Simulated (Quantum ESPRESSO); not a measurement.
# Holding the magnetic moment of NiI₂

NiI₂, trigonal, space group R3̄m (No. 166); a = 3.903 Å and c = 19.670 Å. The total spin moment was held at a series of values (the cell holds 3 atoms), computed with LDA+U in Quantum ESPRESSO (a plane-wave cutoff of 544 eV and 6 × 6 × 6 k-points), with U = 6 eV on Ni d. The second plot shows the slope dE/dM, which is the magnetic field needed to hold each moment (1 meV/μB is 17.3 T). Energies count from the state without a moment.

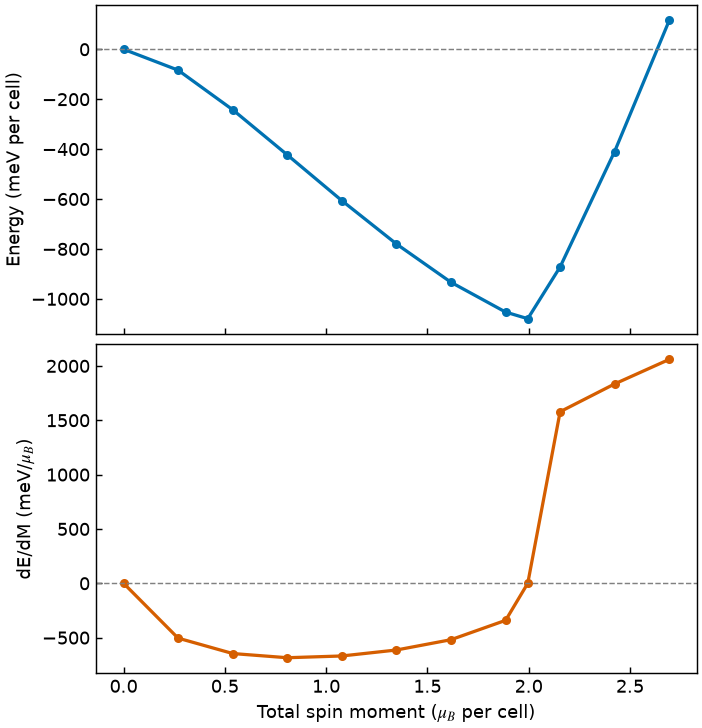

The curve falls from the start: without spin the crystal is unstable towards a moment. A run with a free moment settles at 2.00 μB per cell, where the slope vanishes. The lowest point of the curve is 1080 meV below the state without spin. Holding 2.69 μB would take about 36000 T, far more than any laboratory magnet gives. Only uniform moments are compared here; antiferromagnetic orders would need separate runs.

Measured cost of this study's runs, whether or not they are used above (Quantum ESPRESSO's pw.x, SCF, LDA+U, spin-polarised, NiI2, 3 atoms, k-mesh 6×6×6, cutoff 544.2 eV): 12 runs, 2.4 to 4 min each, on 2 MPI ranks of Intel Xeon Platinum 8259CL at 2.50GHz (Skylake/Cascade Lake), shared host.

[This study's Quantum ESPRESSO runs used version 7.5.]
